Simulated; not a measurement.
System: CSO, space group R3m (No. 160).

Structure:
```xyz
3
Lattice="3.2940 1.9018 2.0235 -3.2940 1.9018 2.0235 0.0000 -3.8036 2.0235" Properties=species:S:1:pos:R:3 pbc="T T T"
S     0.0000    0.0000    3.2842
O     0.0000    0.0000    6.0189
C     0.0000    0.0000    4.8425
```

How it was computed, with an electronic-structure code: Born effective charges by linear response at the zone centre, in units of the proton charge, Cartesian axes of the given cell; plane-wave DFT, no spin polarisation. Level: PBEsol.

- k mesh: 6×6×6
- occupations: fixed
- potentials: built-in PAW
- wave cutoff: 420 eV
- density cutoff: 1680 eV
- program settings: xc grid level 2, xc grid task field_response

Predict the mean Born effective charge of each atom. The cases: S; O; C.

The largest in size is that of C, 1.16 e, and the charges add up to 0.00 e. C is the most anisotropic: its diagonal components run from 0.12 to 3.26 e. The Born charge xx, in e, is 0.060 for S, −0.179 for O and 0.118 for C. The Born charge zz, in e, is −0.988 for S, −2.269 for O and 3.257 for C.

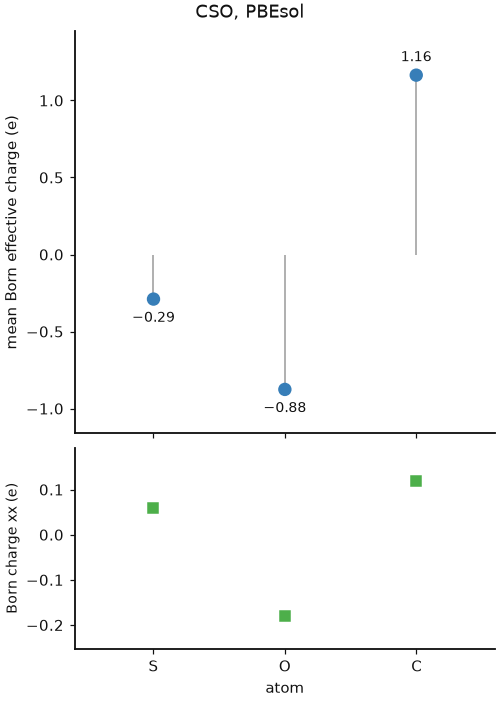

Cost: the run behind this (3 atoms in its input) took 18 s on 2 threads of AMD EPYC (Zen 3), with a peak memory of 0.5 GiB. The command was `dft run input.yaml --threads 2 --pin off --max-ram 5632MiB --backend cpu --events-out ev --progress --plain --runs-dir out`. The host was shared, so the time is rough. The program was a development build.
